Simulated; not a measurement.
# From PBE to G0W0: Sb (honeycomb monolayer)

Wanted: the gap of Sb (honeycomb monolayer) with a many-body correction, and the time that it takes.

Program: an electronic-structure code. Level of theory: PBE, then G0W0 on it, plane waves, PAW. Results are calculated unless marked as measured.

**What was measured.**

- Gap 2.21 eV: optical gap from PL emission peak; photoluminescence, 355 nm excitation; monolayer (antimonene on antimony oxide after hydrogen reduction) (“Ultrathin high-κ antimony oxide single crystals”, 2020, pmc:7237679).

## (1) Starting point

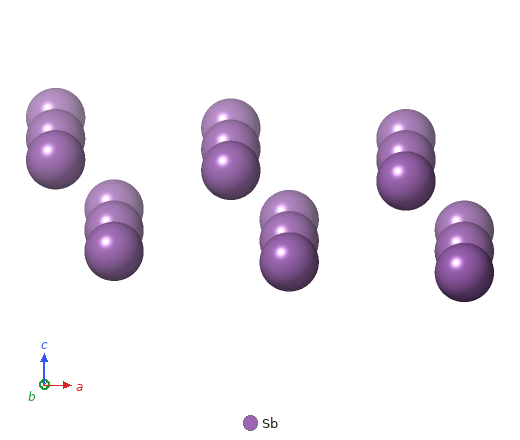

The cell as given, nearly edge on (antimony purple). 3×3×1 cells are drawn.

The cell holds 2 atoms: 2 Sb. Its edges and angles: a = 4.081 Å, b = 4.081 Å, c = 26.500 Å, α = 90.0°, β = 90.0°, γ = 120.0°. Vacuum lies along c.

The structure was relaxed with PBE-D3(BJ). The runs that relaxed it are not among those shown. Spin-orbit coupling is left out unless a step names it. The Coulomb interaction is cut off across the vacuum.

## (2) Bands along the symmetry lines

Levels along a band path and on the mesh show where this functional puts the band edges.

This step: DFT, PBE, plane waves, PAW; PAW set soft_1.

input.yaml reads:

```yaml
crystal:
  lattice:
    - [4.0806411415, 0.0, 0.0]
    - [-2.0403205707, 3.5339388922, 0.0]
    - [0.0, 0.0, 26.5]
  atoms:
    - { symbol: Sb, position: [0.3333333333, 0.6666666667, 0.5309915314] }
    - { symbol: Sb, position: [0.6666666667, 0.3333333333, 0.4690084686] }
  periodic: [true, true, false]
kpoints:
  mp_grid: { grid: [6, 6, 1] }
  band_path:
    path:
      - [0, 0, 0]
      - [0.5, 0, 0]
      - [0.3333333333333, 0.3333333333333, 0]
      - [0, 0, 0]
    npoints: 10
hamiltonian:
  xc: pbe
  pseudopotentials: { kind: paw, paw: { folder: soft_1 } }
scf:
  occupations: { method: fermi_dirac, width: 0.02 }
  n_extra_bands: 4
output:
  eigenvalues: true
  write_density: true
  write_potential: true
  elf: true
  volumetric_format: npy
```

Started as:

```sh
dft run input.yaml --threads 4 --pin off --max-ram 17510MiB --backend cpu --events-out ev --progress --plain --runs-dir out
```

Numbers of over 12 decimals in the logs are rounded to 6 here.

What it wrote:

```text
scf.n_extra_bands = 4 over 15 filled bands (N_el = 30.0): the run solves 19 bands
Engine: dft, aarch64-unknown-linux-gnu
Pseudopotentials: kind: paw
Pseudopotential: Sb, paw, valence charge 15, recommended cutoff 420 eV (normal), soft_1/Sb.paw
Functional definition: PBE
  parameter kappa = 0.804
  parameter beta = 0.066725
  exchange = pbe_x(kappa = kappa, mu = beta*pi^2/3)
  correlation = pbe_c(beta = beta)
Crystal: 2 atoms, lattice volume = 382.150 Å³
Basis set: ecut = 420 eV, 7421 PW (Γ)
Bands: 19, of which v1, the nominal top of the filled ones, is band 15 counted from 1 (14 counted from 0)
Symmetry: 12 space group operations
Space group: P-3m1 (ITA 164), of the structure as read, at distance tolerance 7.3e-5 Å
k-points: 7 of 36
Non-local potential: Sb, projectors of the file, l = 0: 2, l = 1: 2, l = 2: 2, l = 3: 1
PAW form: soft (Blöchl's): semilocal exchange-correlation on the pseudo side does not see the compensation charge
PAW one-centre angular grid: Sb, 590 points (default); XC on 64 Gauss nodes
Initial density: superposition of atomic densities (neutral atoms: chi_scale 0, normalization atom)
Initial wavefunctions: pseudopotential atomic-orbital guess
Functional: x = pbe(κ = 0.804, μ = 0.219515), c = pbe(β = 0.066725)
iter 1 solved again at ethr=8.28e-4 eV; its pass at ethr=3.10e-3 eV (dr2=2.48e-1 eV) is discarded
SCF iter   1: F=—  HF=-12969.002674 eV  |F-HF|=—  |Δ(HF+E_count)|=         —  Δρ=7.84e-3  dr2=2.49e-1  ethr=8.28e-4  ⟨swp⟩=1.9  Hψ=1233  notcnv=0
preconditioner: auto → Resta (q_TF=auto, 1.785 Å⁻¹)  ε∞=1.6  [insulator: Δε(μ)=1.318 eV  Ē_g=8.036 eV  σ=0.020 eV  W_gap=1.00  n_scr=20 (ndim 8)  ℏωp=6.0 eV  f_vac=0.763  D(μ)=0.00/eV (n_scr^D=0)  ε∞_Penn≈1.6  vacuum switching on, ρ_ref=4.7e-3 e/Å³]
SCF iter   2: F=—  HF=-12968.973093 eV  |F-HF|=—  |Δ(HF+E_count)|=   2.96e-2  Δρ=4.10e-3  dr2=5.75e-2  ethr=8.28e-4  ⟨swp⟩=3.1  Hψ=204  notcnv=0
SCF iter   3: F=—  HF=-12968.969993 eV  |F-HF|=—  |Δ(HF+E_count)|=   3.10e-3  Δρ=6.09e-4  dr2=1.14e-3  ethr=1.92e-4  ⟨swp⟩=5.0  Hψ=313  notcnv=0
SCF iter   4: F=—  HF=-12968.969789 eV  |F-HF|=—  |Δ(HF+E_count)|=   2.04e-4  Δρ=1.49e-4  dr2=6.10e-5  ethr=3.80e-6  ⟨swp⟩=3.7  Hψ=331  notcnv=0
SCF iter   5: F=—  HF=-12968.969839 eV  |F-HF|=—  |Δ(HF+E_count)|=   4.93e-5  Δρ=2.36e-5  dr2=1.83e-6  ethr=2.03e-7  ⟨swp⟩=3.7  Hψ=270  notcnv=0
SCF iter   6: F=-12968.969841 eV  HF=-12968.969841 eV  |F-HF|=3.84e-8  |Δ(HF+E_count)|=   2.59e-6  Δρ=5.18e-6  dr2=9.64e-8  ethr=3.33e-10  ⟨swp⟩=10.4  Hψ=631  notcnv=0
SCF 1 converged in 6 iterations: F = -12968.969841 eV  dr2 = 9.64e-8
  greatest PAW one-centre occupation: 0.995 electrons in one spin orbital (limit 2), on the Sb atom at site 1 (counted from 0), in its partial waves of l = 2
NSCF: frozen V_eff on 31 k-points
WARN: The output density's exchange-correlation potential varies sharply where the density is thin. Do not read a vacuum level from v_tot or v_xc, or from such a field of the output density. On a cell that repeats whose density bears no net charge and no dipole along the vacuum's axis use v_es (v_loc + v_h of the components); under efield.dipole_correction with no amplitude use v_es + v_field, which holds any externa [...]
SCF converged after 6 iterations
Free energy (F): -12968.969841 eV
Harris-Foulkes:  -12968.969841 eV  (|F-HF|=3.84e-8)
Internal energy: -12968.969841 eV  (E = F + TS)
E sigma→0 (E₀):  -12968.969841 eV
Fermi energy:    -4.132638 eV
--- Per-component energies (eV) ---
  E_band       = -757.297609
  E_kinetic    = 324.328111
  E_local      = -34461.574344  (includes V_loc(G=0)·N_el)
  E_nonlocal   = 779.507853
  E_hartree    = 16747.283056
  E_xc         = -196.572183
  E_vxc        = -179.867042  (∫ρ·V_xc dr)
  E_paw        = -9087.316803  (= ΣΔE_a)
  E_vpaw       = -714.252958  (= ΣTr[D̂ρ^β])
  E_aug_tail   = 0.000275  (compensation charges beyond the density's cutoff)
  E_ewald      = 12925.374194
  E_smearing   = -0.000000  (= −TS)
  E_closure    = -0.000000  (closes the sum)
  Σ components = -12968.969841   (vs F -12968.969841, Δ=0.00e0)
--- Band table (eV; the first three rows and the last of 7) ---
  k-point 0: bands = [... 11 lower, -11.1536, -5.4732, -4.7320, -4.7320, -3.0820, -1.9376, -1.9376, -0.5346]
  k-point 1: bands = [... 11 lower, -11.1555, -6.5780, -5.3661, -5.2977, -2.9687, -1.4510 (-1.4510°), -1.4094, -0.1769]
  k-point 2: bands = [... 11 lower, -11.6841, -7.8666, -6.0448, -5.6632, -3.5113, -1.7025, -1.1745, 0.5636]
  k-point 6: bands = [... 11 lower, -13.2805, -8.3657, -6.6341, -6.6341, -3.3411, -1.1914, -1.1914, 1.8372]
  ° read free of the cell's end (the report's vacuum.weakly_bound_levels)
```

It took 2.2 s on 4 threads of Arm Neoverse V1, shared host; peak memory 0.54 GiB.

The column dr2 measures how far the density is from self-consistency, as an energy; F and HF (Harris–Foulkes) agree once it is small.

Numbers from this step:

| Item | Value |
| --- | --- |
| filled bands | 15 |
| gap | 1.207 eV |
| valence top at | Γ |
| conduction bottom at | k = (0.300, 0.000, 0.000) |
| least direct gap | 1.650 eV |
| cell height | 26.50 Å |
| thickness between outer atoms | 1.643 Å |
| ionisation potential (top face) | 4.732 eV |
| electron affinity (top face) | 3.525 eV |

Over mesh and path the gap is 1.207 eV, from k = Γ to k = (0.300, 0.000, 0.000). The least direct gap found is 1.650 eV, at k = Γ. On the 6×6×1 mesh alone the same run gives 1.221 eV, so that mesh misses an edge of PBE: 1.221 − 1.207 = +0.014 eV. The program's warnings for this run: xc potential rough in thin density.

Electronic bands along the path, in eV, zero at the top of the highest nominally filled band:

```tsv
point	band 12	band 13	band 14	band 15	band 16	band 17	band 18	band 19
Γ	-6.42	-0.74	0.00	0.00	1.65	2.79	2.79	4.20
M	-7.85	-3.07	-1.60	-1.58	1.61	2.35	3.53	5.00
K	-8.55	-3.63	-1.90	-1.90	1.39	3.54	3.54	6.57
Γ	-6.42	-0.74	0.00	0.00	1.65	2.79	2.79	4.20
```

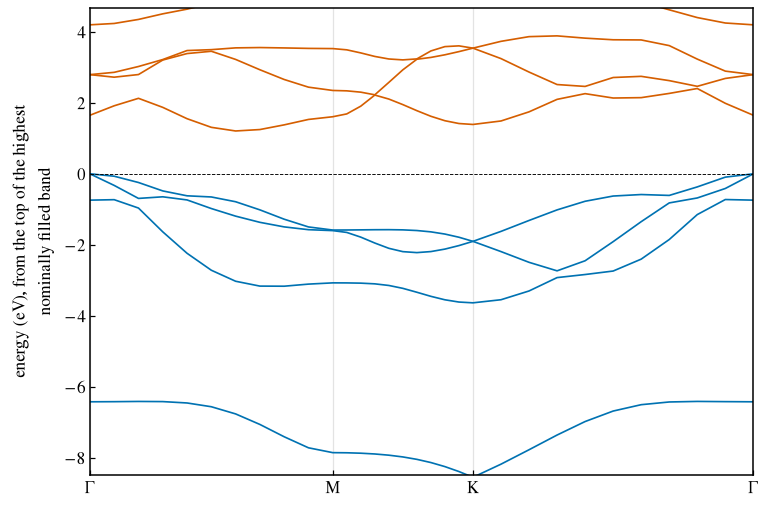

Electronic bands along the path; lines of filled and empty bands in two colours.

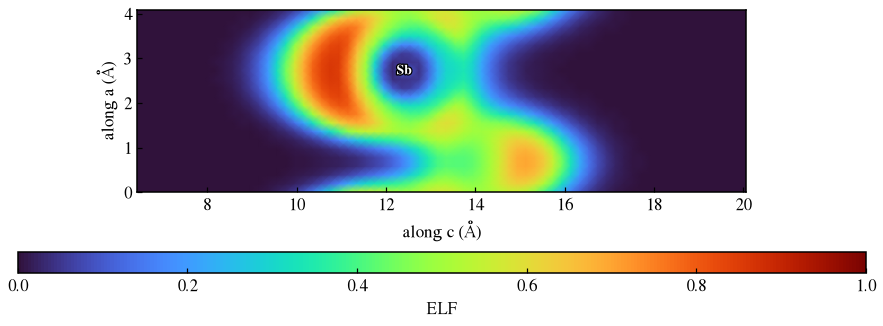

ELF in the ca plane at fractional y = 0.333, with atoms of Sb within 0.2 Å of it. It is the smooth field of the valence electrons, not physical close to the nuclei. The far vacuum is left out of the map.

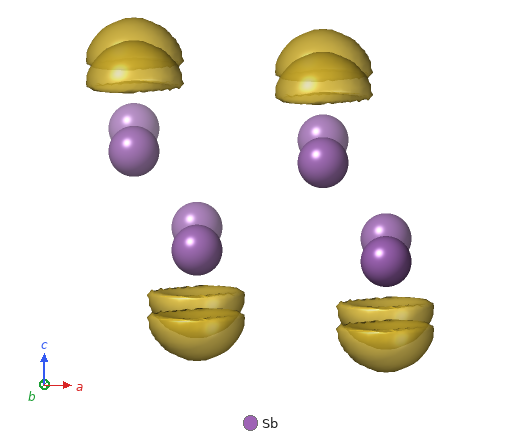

Surface of ELF = 0.78. 2×2×1 cells are drawn.

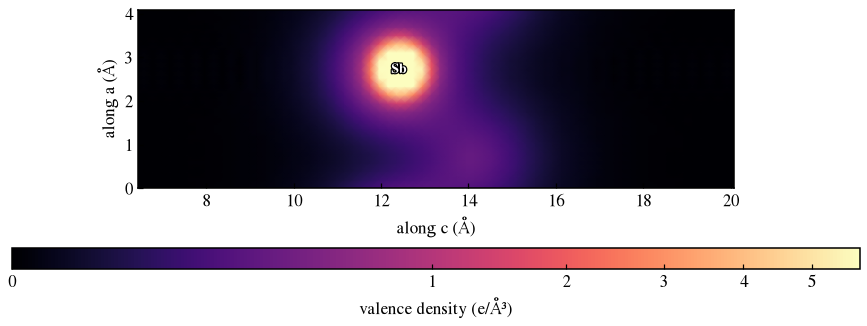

Valence density in the ca plane at fractional y = 0.333, with atoms of Sb within 0.2 Å of it. It is the smooth field of the valence electrons, not physical close to the nuclei. The colour scale is stretched toward low values. The far vacuum is left out of the map.

## (3) One-shot GW

G0W0 replaces the xc potential by a self-energy built once from the orbitals of the start. Levels are corrected in the window of bands that the input names, at points of the mesh.

This step: G0W0 on PBE, plane waves, PAW; PAW set soft_1.

input.yaml, the sections that differ from step 2:

```yaml
kpoints:
  mp_grid: { grid: [3, 3, 1] }
scf:
  occupations: { method: fixed }
  convergence: { dr2_threshold: 1.0e-10 }
gw:
  n_empty_bands: 454
  ecut_chi: 65.0
  qp_bands: [v2, c2]
  qp_kpoints: band_edges
  screening: { model: contour_deformation }
# crystal, hamiltonian: as in step 2
# output: removed
```

What it wrote:

```text
[...]
Crystal: 2 atoms, lattice volume = 382.150 Å³
Basis set: ecut = 420 eV, 7421 PW (Γ)
Bands: 19, of which v1, the nominal top of the filled ones, is band 15 counted from 1 (14 counted from 0)
Symmetry: 12 space group operations
[...]
k-points: 3 of 9
[...]
SCF iter   9: F=-12968.582429 eV  HF=-12968.582429 eV  |F-HF|=3.64e-12  |Δ(HF+E_count)|=  2.02e-10  Δρ=5.12e-8  dr2=8.31e-12  ethr=1.00e-12  ⟨swp⟩=15.7  Hψ=377  notcnv=0
SCF 1 converged in 9 iterations: F = -12968.582429 eV  dr2 = 8.31e-12
[...]
NSCF: frozen V_eff on 3 k-points
G₀W₀ screening: q 1/3
[... further progress lines ...]
[...]
SCF converged after 9 iterations
Free energy (F): -12968.582429 eV
[...]
Internal energy: -12968.582429 eV  (E = F + TS)
E sigma→0 (E₀):  -12968.582429 eV
Fermi energy:    -4.529139 eV
[...]
--- Band table (eV) ---
  k-point 0: bands = [... 11 lower, -10.9629, -5.3222, -4.5291, -4.5291, -2.9086, -1.7441, -1.7441, -0.4862]
  k-point 1: bands = [... 11 lower, -11.4822, -7.6829, -5.8453, -5.4911, -3.3357, -1.5353, -0.9884, 0.6248]
  k-point 2: bands = [... 11 lower, -13.0762, -8.1667, -6.4575, -6.4575, -3.1580, -1.0369, -1.0369, 1.9529]
--- G₀W₀: contour deformation, 7 samples at zero and on the imaginary axis and 1 off it, 9 q-points, 454 empty bands' worth ---
  eigenvalues of the whole cell's RPA ε∞ on this k-mesh (on a slab, of 1 + 4πα/V) = 1.1603, 7.7864, 7.7864; static W/v taken at q = 0 is 0.366768
  gw.qp_kpoints: band_edges: 3 of 3 stored k-points solved, in 1 pass; an edge of the gap read off the rows below is read off those points alone
  `?` marks the rows in doubt; gw_qp.tsv's column doubts and the gw_qp event give each row's grounds
    ik  band        ε_KS         Σx   Σc(E_QP)       V_xc       Z   E_QP_lin       E_QP  E_QP is
     0    14     -4.5291   -15.3597     1.2736   -13.8097  0.7058    -4.8084    -4.8056  root
     0    15     -4.5291   -15.3597     1.2736   -13.8097  0.7058    -4.8084    -4.8056  root
     0    16     -2.9086    -8.2682    -3.8839   -12.4738  0.7182    -2.5825    -2.5870  root
     0    17     -1.7441    -8.9519    -3.7592   -12.9969  0.6843    -1.4536    -1.4583  root
     1    14     -5.8453   -14.9905     1.6742   -12.9895  0.6839    -6.1775    -6.1720  root
     1    15     -5.4911   -13.8312     1.3202   -12.1864  0.6932    -5.8187    -5.8156  root
     1    16     -3.3357    -7.1353    -3.3483   -10.5995  0.7172    -3.2193    -3.2198  root
     1    17     -1.5353    -6.6288    -3.8549   -10.5887  0.6725    -1.4299    -1.4303  root
     2    14     -6.4575   -14.2175     1.7822   -12.0977  0.6715    -6.8036    -6.7951  root
     2    15     -6.4575   -14.2175     1.7822   -12.0977  0.6715    -6.8036    -6.7951  root
     2    16     -3.1580    -6.7603    -3.2835   -10.1250  0.7124    -3.0765    -3.0768  root
     2    17     -1.0369    -7.0494    -3.7343   -11.0136  0.9985    -0.7679    -0.8070  root ?
```

Wall time 29 s (4 threads); peak memory 2.1 GiB.

This step gave:

```yaml
bands_summed: 469
plane_waves_in_the_screening_matrix: 461
q_points_in_the_mesh: 9
g0w0_gap_over_the_corrected_points: 1.586 eV
k_of_the_valence_top: 0, 0, 0
k_of_the_conduction_bottom: 0, 0.3333, 0
starting_gap_on_the_mesh: 1.193 eV
z_at_the_valence_top: 0.7058
z_at_the_conduction_bottom: 0.7172
least_direct_g0w0_gap_over_the_corrected_points: 2.219 eV
```

Over all 3 irreducible mesh points the G0W0 gap is 1.586 eV, from k = Γ to k = (0.000, 0.333, 0.000). The PBE gap of this run on the mesh is 1.193 eV. The two states that bound the G0W0 gap lie that far apart at the start, so the correction of the gap is 1.586 − 1.193 = +0.393 eV. The start of this run differs from the step before in mesh (6×6×1 and 3×3×1). The program marks 1 of the 12 corrected levels as in doubt (Σc rises), neither edge state among them.

Labels follow the order of the start: v1 is the top filled band, c1 the lowest empty one; levels that stay degenerate share a row, the window can cut a multiplet, doubted levels are not marked in this list, bands outside the window were not corrected, and the list may be a part of the corrected levels. Levels before and after the correction, in eV, zero at the valence-band top of each column:

```tsv
	conduction bottom	valence top
Kohn-Sham	1.19	0.00
G0W0	1.59	0.00
```

```tsv
	level	occupation	energy (eV)
Kohn-Sham	Γ v2-v1	2	0.000
Kohn-Sham	Γ c1	0	1.621
Kohn-Sham	Γ c2	0	2.785
Kohn-Sham	(0 0.333 0) v2	2	-1.316
Kohn-Sham	(0 0.333 0) v1	2	-0.962
Kohn-Sham	(0 0.333 0) c1	0	1.193
Kohn-Sham	(0 0.333 0) c2	0	2.994
G0W0	Γ v2-v1	2	0.000
G0W0	Γ c1	0	2.219
G0W0	Γ c2	0	3.347
G0W0	(0 0.333 0) v2	2	-1.366
G0W0	(0 0.333 0) v1	2	-1.010
G0W0	(0 0.333 0) c1	0	1.586
G0W0	(0 0.333 0) c2	0	3.375
```

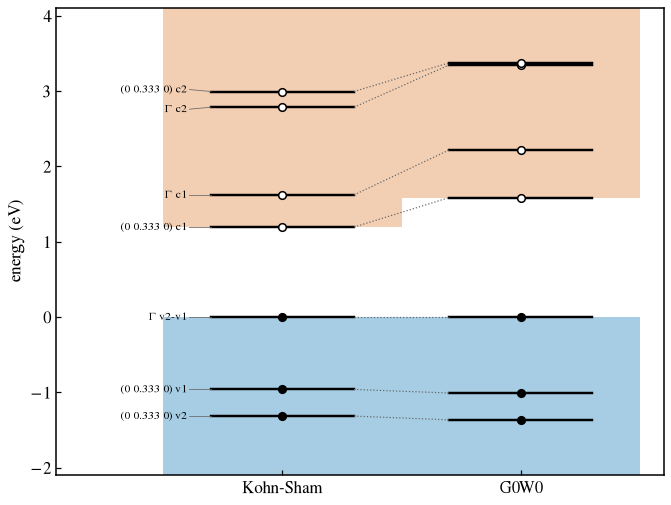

Levels before and after the correction. Shaded: valence and conduction bands. Filled marks are occupied levels, open marks empty ones.

The parts of the quasiparticle energy for the two states that bound the G0W0 gap, in eV on the run's own scale (QP = start + Σx + Σc − Vxc, with Σc at the quasiparticle energy):

```tsv
edge	k	band	start	Σx	Σc	Vxc	Z	QP
valence top	Γ	14	−4.529	−15.360	1.274	−13.810	0.706	−4.806
conduction bottom	(0.000, 0.333, 0.000)	16	−3.336	−7.135	−3.348	−10.600	0.717	−3.220
```

(Part 1 of 2 ends here.)

[Paths, hosts, dates, memory and timing lines, banners, echoed tables and standing remarks are left out of the program output.]

[Logs are printed without paths, hosts, clocks, repeated set-up lines and the standing remarks that a program may print on its own settings, such as how far it seeks lower states.]

[Runs of the session that timed out or met a known fault of the program may be left out.]

[Cells called generated may have been cut or substituted from an entry of the Crystallography Open Database or the Materials Project.]

[Hosts, paths, dates, database ids (printed as entryN), source tags and the programs' standing remarks are cut or masked in the printed files.]
